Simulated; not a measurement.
# CH₅ (doublet): correlated methods under varied settings at distance H1–H2 along a hydrogen transfer = 0.693 Å

Aim: run CH₅ (doublet) at one geometry under a spread of methods and options, and see what each costs and gives.

Computed with an electronic-structure code, Gaussian basis. Level: the settings change from run to run.

8 further runs of the same task are left out: 1 for a mislabelled method, 6 that didn't finish, 1 set aside as unsound or not needed.

## 1. The system

The geometry derives from fragments relaxed apart (PBE0/def2-TZVP) and kept rigid, so it is no stationary point. A hydrogen atom is moved between rigid fragments.

6 atoms, charge 0, spin multiplicity 2.

Atoms are counted from 1 here; the program's logs count them from 0.

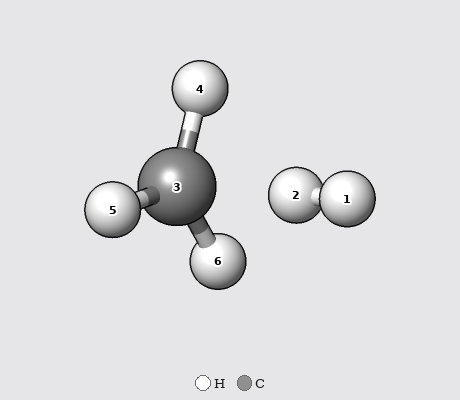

The geometry (hydrogen white, carbon grey); atoms are numbered from 1 in the order of the file.

## 2. HF/6-31G

File in.yaml:

```yaml
crystal:
  periodic: [false, false, false]
  atoms:
    - {symbol: H, position_ang: [-2.085790, 0.000000, 0.000000]}
    - {symbol: H, position_ang: [-1.392790, 0.000000, 0.000000]}
    - {symbol: C, position_ang: [0.233210, 0.000000, 0.000000]}
    - {symbol: H, position_ang: [0.233210, -1.080023, 0.000000]}
    - {symbol: H, position_ang: [0.233210, 0.540011, 0.935327]}
    - {symbol: H, position_ang: [0.233210, 0.540012, -0.935327]}
basis:
  gaussian: {orbitals: 6-31G, point_charges: [{charge: 1.00, position_ang: [4.640, 0.935, 0.720]}]}
magnetization: {spin_polarized: false, initial_magnetization: 1}
hamiltonian: {xc: hf}
accuracy: high
output: {orbitals: {seedname: orbitals}}
```

Command:

```
> dft run in.yaml --threads 1 --pin off --events-out ev --progress --plain --max-ram 2393MiB
```

The log of the run:

```text
Functional definition: HF
  name "HF"
  cite "Fock, Z. Phys. 61, 126 (1930) doi:10.1007/BF01340294"
  parent pbe
  exchange = exact_x
  correlation = 0
463 factors; integrals over basis functions are off by at most 6.0e-9 eV
mean field evaluation 1: about -1105.1511 eV, gradient 1.3e1 eV
mean field evaluation 2: about -1105.1470 eV, gradient 1.3e1 eV
mean field evaluation 4: about -1105.9100 eV, gradient 1.5e0 eV
mean field evaluation 8: about -1105.9217 eV, gradient 2.2e-5 eV
mean field -1105.92173956 eV, -40.6418743083 hartree, gradient 7.1e-8 eV, S^2 0.750000; 0 other end points of the search recorded, 0 dependent functions left out
reference -1105.92173956 eV, -40.6418743083 hartree; 6, 5 occupied and 13, 14 virtual orbitals, 463 factors
Total energy: -1105.92173956 eV, -40.6418743083 hartree
```

It took 0.12 s on 1 thread of Intel Xeon Platinum 8488C, shared host.

## 3. CCSDT(Q)/B on ROHF/6-31G

Edit in.yaml of step 2 so:

```diff
@@ -10,6 +10,6 @@
 basis:
-  gaussian: {orbitals: 6-31G, point_charges: [{charge: 1.00, position_ang: [4.640, 0.935, 0.720]}]}
+  gaussian: {orbitals: 6-31G}
 magnetization: {spin_polarized: false, initial_magnetization: 1}
-hamiltonian: {xc: hf}
+correlation: {method: ccsdt_q_b, electrons: valence}
 accuracy: high
-output: {orbitals: {seedname: orbitals}}
+scf: {lower_state_search: light}
```

The command is unchanged.

The log of the run (excerpt; [...] marks lines left out):

```text
Functional definition: HF
  name "HF"
  cite "Fock, Z. Phys. 61, 126 (1930) doi:10.1007/BF01340294"
  parent pbe
[...]
463 factors; integrals over basis functions are off by at most 6.0e-9 eV
[...]
mean field -1105.85504915 eV, -40.6394234808 hartree, gradient 7.4e-8 eV, S^2 0.750000; 1 other end points of the search recorded, 0 dependent functions left out
[...]
1 core orbitals not correlated: weight in the atoms' cores, before any rotation towards them, 1.000 or more for the frozen orbitals, at most 0.000 for the correlated occupied ones
reference -1105.85504915 eV, -40.6394234808 hartree; 5, 4 occupied and 13, 14 virtual orbitals, 463 factors
second order -2.61679194 eV of doubles, -0.05639100 eV of singles
cycle   1  -3.14014917 eV  change   -4.6e-1 eV  update   5.1e-2
[...]
cycle  21  -3.40857266 eV  change   5.7e-10 eV  update  2.4e-10
perturbative correction -0.00232504 eV, -0.0000854435 hartree
Total energy: -1109.26594685 eV, -40.7647716592 hartree
```

It took 2.7 s on 1 thread of Intel Xeon Platinum 8488C, shared host.

From the report: correlation -3.4109 eV; T1 0.018; largest double amplitude 0.05.

## 4. CCSDT(Q)/B on UHF/STO-3G

Edit in.yaml of step 3 so:

```diff
@@ -10,6 +10,4 @@
 basis:
-  gaussian: {orbitals: 6-31G}
-magnetization: {spin_polarized: false, initial_magnetization: 1}
-correlation: {method: ccsdt_q_b, electrons: valence}
-accuracy: high
-scf: {lower_state_search: light}
+  gaussian: {orbitals: STO-3G, fitting: {mean_field: def2-universal-jkfit}, point_charges: [{charge: -0.50, position_ang: [4.841, -0.024, 0.686]}]}
+magnetization: {spin_polarized: true, initial_magnetization: 1}
+correlation: {method: ccsdt_q_b, electrons: all, diis_vectors: 12}
```

Same command.

The log of the run (excerpt; [...] marks lines left out):

```text
Functional definition: HF
  name "HF"
  cite "Fock, Z. Phys. 61, 126 (1930) doi:10.1007/BF01340294"
  parent pbe
[...]
165 factors; integrals over basis functions are off by at most 3.8e-3 eV
[...]
mean field -1093.01883584 eV, -40.1677013425 hartree, gradient 1.9e-6 eV, S^2 0.767407; 0 other end points of the search recorded, 0 dependent functions left out
reference -1093.01883584 eV, -40.1677013425 hartree; 6, 5 occupied and 4, 5 virtual orbitals, 165 factors
second order -1.43764393 eV of doubles, -0.00000000 eV of singles
cycle   1  -1.86597132 eV  change   -4.3e-1 eV  update   4.7e-2
[...]
cycle  11  -2.13325876 eV  change    7.3e-7 eV  update   2.3e-7
perturbative correction -0.00067995 eV, -0.0000249876 hartree
Total energy: -1095.15277456 eV, -40.2461221437 hartree
```

It took 0.39 s on 1 thread of Intel Xeon Platinum 8488C, shared host.

From the report: ⟨S²⟩ of the determinant 0.767 (pure doublet: 0.75); correlation -2.1339 eV; T1 0.005; largest double amplitude 0.07.

## 5. CCSD(T) on ROHF/6-31G

Edit in.yaml of step 4 so:

```diff
@@ -10,4 +10,5 @@
 basis:
-  gaussian: {orbitals: STO-3G, fitting: {mean_field: def2-universal-jkfit}, point_charges: [{charge: -0.50, position_ang: [4.841, -0.024, 0.686]}]}
-magnetization: {spin_polarized: true, initial_magnetization: 1}
-correlation: {method: ccsdt_q_b, electrons: all, diis_vectors: 12}
+  gaussian: {orbitals: 6-31G}
+magnetization: {spin_polarized: false, initial_magnetization: 1}
+hamiltonian: {pseudopotentials: {relativity: scalar}}
+correlation: {method: ccsd_t, electrons: valence, diis_vectors: 12}
```

The command is unchanged.

The log of the run (excerpt; [...] marks lines left out):

```text
Functional definition: HF
  name "HF"
  cite "Fock, Z. Phys. 61, 126 (1930) doi:10.1007/BF01340294"
  parent pbe
[...]
287 factors; integrals over basis functions are off by at most 1.1e-3 eV
[...]
mean field -1106.24059952 eV, -40.6535921957 hartree, gradient 1.4e-6 eV, S^2 0.750000; 1 other end points of the search recorded, 0 dependent functions left out
[...]
1 core orbitals not correlated: weight in the atoms' cores, before any rotation towards them, 1.000 or more for the frozen orbitals, at most 0.000 for the correlated occupied ones
reference -1106.24059952 eV, -40.6535921957 hartree; 5, 4 occupied and 13, 14 virtual orbitals, 287 factors
second order -2.61687423 eV of doubles, -0.05637868 eV of singles
cycle   1  -3.14033797 eV  change   -4.6e-1 eV  update   4.9e-2
[...]
cycle   9  -3.36468822 eV  change    8.5e-6 eV  update   9.9e-6
perturbative correction -0.03696590 eV, -0.0013584717 hartree
Total energy: -1109.64225365 eV, -40.7786006790 hartree
Relativity: scalar
```

Wall time 0.3 s (1 thread of Intel Xeon Platinum 8488C, shared host).

From the report: correlation -3.4017 eV; T1 0.018; largest double amplitude 0.05.

## 6. BCCD on ROHF/6-31G

Edit in.yaml of step 5 so:

```diff
@@ -12,3 +12,2 @@
 magnetization: {spin_polarized: false, initial_magnetization: 1}
-hamiltonian: {pseudopotentials: {relativity: scalar}}
-correlation: {method: ccsd_t, electrons: valence, diis_vectors: 12}
+correlation: {method: bccd, electrons: outside_noble_gas}
```

Launched as before.

The log of the run (excerpt; [...] marks lines left out):

```text
Functional definition: HF
  name "HF"
  cite "Fock, Z. Phys. 61, 126 (1930) doi:10.1007/BF01340294"
  parent pbe
[...]
287 factors; integrals over basis functions are off by at most 1.1e-3 eV
[...]
mean field -1105.85509007 eV, -40.6394249847 hartree, gradient 1.4e-6 eV, S^2 0.750000; 1 other end points of the search recorded, 0 dependent functions left out
[...]
1 core orbitals not correlated: weight in the atoms' cores, before any rotation towards them, 1.000 or more for the frozen orbitals, at most 0.000 for the correlated occupied ones
reference -1105.85509007 eV, -40.6394249847 hartree; 5, 4 occupied and 13, 14 virtual orbitals, 287 factors
second order -2.61672311 eV of doubles, -0.05639190 eV of singles
cycle   1  -3.15685125 eV  change   -4.8e-1 eV  update   4.9e-2
[...]
cycle  10  -3.36232145 eV  change    2.4e-6 eV  update   3.2e-6
Total energy: -1109.21741152 eV, -40.7629880189 hartree
```

Wall time 0.33 s (1 thread of Intel Xeon Platinum 8488C, shared host).

From the report: correlation -3.3623 eV; largest double amplitude 0.05.

## 7. NEVPT2(3,3)/6-31G

Edit in.yaml of step 6 so:

```diff
@@ -12,2 +12,2 @@
 magnetization: {spin_polarized: false, initial_magnetization: 1}
-correlation: {method: bccd, electrons: outside_noble_gas}
+correlation: {method: sc_nevpt2, electrons: all, active_space: {window: {electrons: 3, orbitals: 3}}}
```

Launched as before.

The log of the run (excerpt; [...] marks lines left out):

```text
Functional definition: HF
  name "HF"
  cite "Fock, Z. Phys. 61, 126 (1930) doi:10.1007/BF01340294"
  parent pbe
[...]
287 factors; integrals over basis functions are off by at most 1.1e-3 eV
[...]
mean field -1105.85509007 eV, -40.6394249847 hartree, gradient 1.4e-6 eV, S^2 0.750000; 0 other end points of the search recorded, 0 dependent functions left out
reference -1105.85509007 eV, -40.6394249847 hartree; 6, 5 occupied and 13, 14 virtual orbitals, 287 factors
state -1106.33262058 eV, -40.6569739072 hartree
state -1106.33262058 eV, -40.6569739072 hartree; corrected -1108.67655925 eV, -40.7431120646 hartree
state -1106.31635025 eV, -40.6563759835 hartree
state -1106.31635025 eV, -40.6563759835 hartree; corrected -1108.64701357 eV, -40.7420262806 hartree
state -1106.33262058 eV, -40.6569739072 hartree; corrected -1108.67655925 eV, -40.7431120646 hartree
[...]
Total energy: -1108.67655925 eV, -40.7431120646 hartree
```

Wall time 0.21 s (1 thread of Intel Xeon Platinum 8488C, shared host).

From the report: 9 determinants; active occupations 1.98, 1.00, 0.02.

## 8. CCSD(T)/STO-3G

Edit in.yaml of step 7 so:

```diff
@@ -10,4 +10,6 @@
 basis:
-  gaussian: {orbitals: 6-31G}
-magnetization: {spin_polarized: false, initial_magnetization: 1}
-correlation: {method: sc_nevpt2, electrons: all, active_space: {window: {electrons: 3, orbitals: 3}}}
+  gaussian: {orbitals: STO-3G}
+magnetization: {spin_polarized: true, initial_magnetization: 1}
+hamiltonian: {xc: {name: r2SCAN}}
+correlation: {method: ccsd_t, electrons: outside_noble_gas}
+accuracy: high
```

The command is unchanged.

The log of the run (excerpt; [...] marks lines left out):

```text
Functional definition: r2SCAN
  name "r2SCAN"
  cite "Furness, Kaplan, Ning, Perdew & Sun, J. Phys. Chem. Lett. 11, 8208 (2020) doi:10.1021/acs.jpclett.0c02405"
  cite "Furness, Kaplan, Ning, Perdew & Sun, J. Phys. Chem. Lett. 11, 9248 (2020) doi:10.1021/acs.jpclett.0c03077"
  parent r2scan
[...]
143 factors; integrals over basis functions are off by at most 3.5e-8 eV
[...]
mean field -1101.04393297 eV, -40.4626182221 hartree, gradient 7.8e-8 eV, S^2 0.756765; 0 other end points of the search recorded, 0 dependent functions left out
1 core orbitals not correlated: weight in the atoms' cores, before any rotation towards them, 1.000 or more for the frozen orbitals, at most 0.000 for the correlated occupied ones
reference -1092.90299850 eV, -40.1634443985 hartree; 5, 4 occupied and 4, 5 virtual orbitals, 143 factors
second order -1.46558057 eV of doubles, -0.06279534 eV of singles
cycle   1  -1.96150771 eV  change   -4.3e-1 eV  update   4.7e-2
[...]
cycle  18  -2.21479533 eV  change   5.5e-10 eV  update  1.5e-10
perturbative correction -0.00654917 eV, -0.0002406776 hartree
Total energy: -1095.12434300 eV, -40.2450773031 hartree
```

It took 1.6 s on 1 thread of Intel Xeon Platinum 8488C, shared host.

From the report: ⟨S²⟩ of the determinant 0.757 (pure doublet: 0.75); correlation -2.2213 eV; T1 0.013; largest double amplitude 0.07. The orbitals are Kohn-Sham ones, so correlation energy and T1 don't compare with those on Hartree-Fock orbitals.

## 9. CISD/cc-pVTZ-DK

Edit in.yaml of step 8 so:

```diff
@@ -10,6 +10,5 @@
 basis:
-  gaussian: {orbitals: STO-3G}
-magnetization: {spin_polarized: true, initial_magnetization: 1}
-hamiltonian: {xc: {name: r2SCAN}}
-correlation: {method: ccsd_t, electrons: outside_noble_gas}
-accuracy: high
+  gaussian: {orbitals: cc-pVTZ-DK}
+magnetization: {spin_polarized: false, initial_magnetization: 1}
+hamiltonian: {pseudopotentials: {relativity: scalar}}
+correlation: {active_space: {ras: {orbitals: [4, 1, 94], electrons: 9, max_holes: 2, max_particles: 2}, fixed_orbitals: true}}
```

Same command.

The log of the run:

```text
Functional definition: HF
  name "HF"
  cite "Fock, Z. Phys. 61, 126 (1930) doi:10.1007/BF01340294"
  parent pbe
  exchange = exact_x
  correlation = 0
534 factors; integrals over basis functions are off by at most 1.3e-3 eV
mean field evaluation 1: about -1106.0971 eV, gradient 1.7e1 eV
mean field evaluation 2: about -1106.0960 eV, gradient 1.7e1 eV
mean field evaluation 4: about -1107.1643 eV, gradient 2.0e0 eV
mean field evaluation 8: about -1107.1856 eV, gradient 1.1e-3 eV
mean field -1107.18561150 eV, -40.6883207452 hartree, gradient 3.0e-6 eV, S^2 0.750000; 0 other end points of the search recorded, 0 dependent functions left out
reference -1107.18561150 eV, -40.6883207452 hartree; 6, 5 occupied and 94, 95 virtual orbitals, 534 factors
state -1113.16597736 eV, -40.9080951370 hartree
Total energy: -1113.16597736 eV, -40.9080951370 hartree
Relativity: scalar
```

Wall time 15 s (1 thread of Intel Xeon Platinum 8488C, shared host); peak memory 0.63 GiB.

From the report: 189,036 determinants.

## 10. The runs in one table

Where basis and cores are those of an earlier FCI/6-31G run (-1109.2661 eV), and the state is the same kind, the miss against it is given.

```
                                           level         correlated  functions  energy (eV)  from FCI (meV)    time
                HF/6-31G (beside a point charge)                            19   -1105.9217                  0.12 s
                        CCSDT(Q)/B on ROHF/6-31G            valence         19   -1109.2659             0.2   2.7 s
CCSDT(Q)/B on UHF/STO-3G (beside a point charge)                all         10   -1095.1528                  0.39 s
          CCSD(T) on ROHF/6-31G (relativity set)            valence         19   -1109.6423                   0.3 s
                              BCCD on ROHF/6-31G  outside noble gas         19   -1109.2174            48.7  0.33 s
                               NEVPT2(3,3)/6-31G                all         19   -1108.6766                  0.21 s
             CCSD(T)/STO-3G (on r2SCAN orbitals)  outside noble gas         10   -1095.1243                   1.6 s
                CISD/cc-pVTZ-DK (relativity set)  outside noble gas        100   -1113.1660                    15 s
```

## 11. Outcome

| quantity | value |
| --- | --- |
| runs | 8 |
| quickest | HF/6-31G (beside a point charge), 0.12 s |
| slowest | CISD/cc-pVTZ-DK (relativity set), 15 s |

Total energies in different bases, with other cores or another treatment of relativity can't be set against each other. CISD/cc-pVTZ-DK (relativity set) took 125 times as long as HF/6-31G (beside a point charge); the jobs differ in more than the method. Among the correlated runs with a miss given, it spans +0 to +49 meV.
